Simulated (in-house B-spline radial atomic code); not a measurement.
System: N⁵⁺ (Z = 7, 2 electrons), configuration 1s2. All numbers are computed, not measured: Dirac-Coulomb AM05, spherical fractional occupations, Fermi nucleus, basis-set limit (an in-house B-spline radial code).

```
Z = 7
electrons = 2.0
configuration = 1s2
hamiltonian = dirac
method = am05
spin_polarised = False
nucleus = fermi
rms_radius = 2.5582
mass_number = 14
atomic_mass = 14.00307400425
speed_of_light = 137.035999084
```

Wanted: the large and small radial components of the 1s1/2 spinor.

The spinor has κ = −1: the large component has l = 0 and 0 radial nodes, the small one has l = 1. The small component carries 0.059 % of the norm; ⟨r⟩ = 0.228 bohr and the eigenvalue is −508.2 eV.

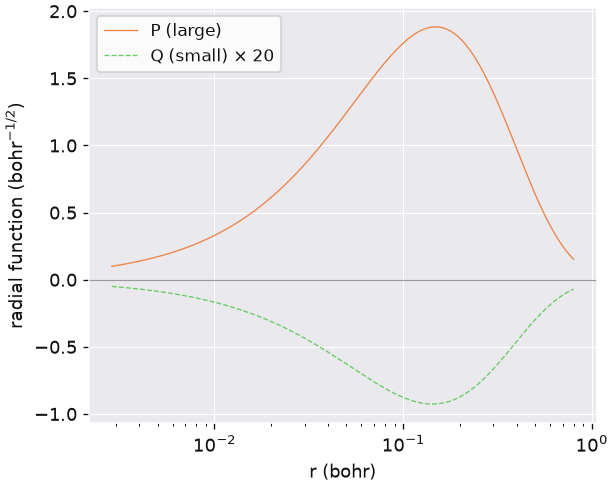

Run time: the run behind this took 0.56 s of wall time on one thread (processor not recorded).
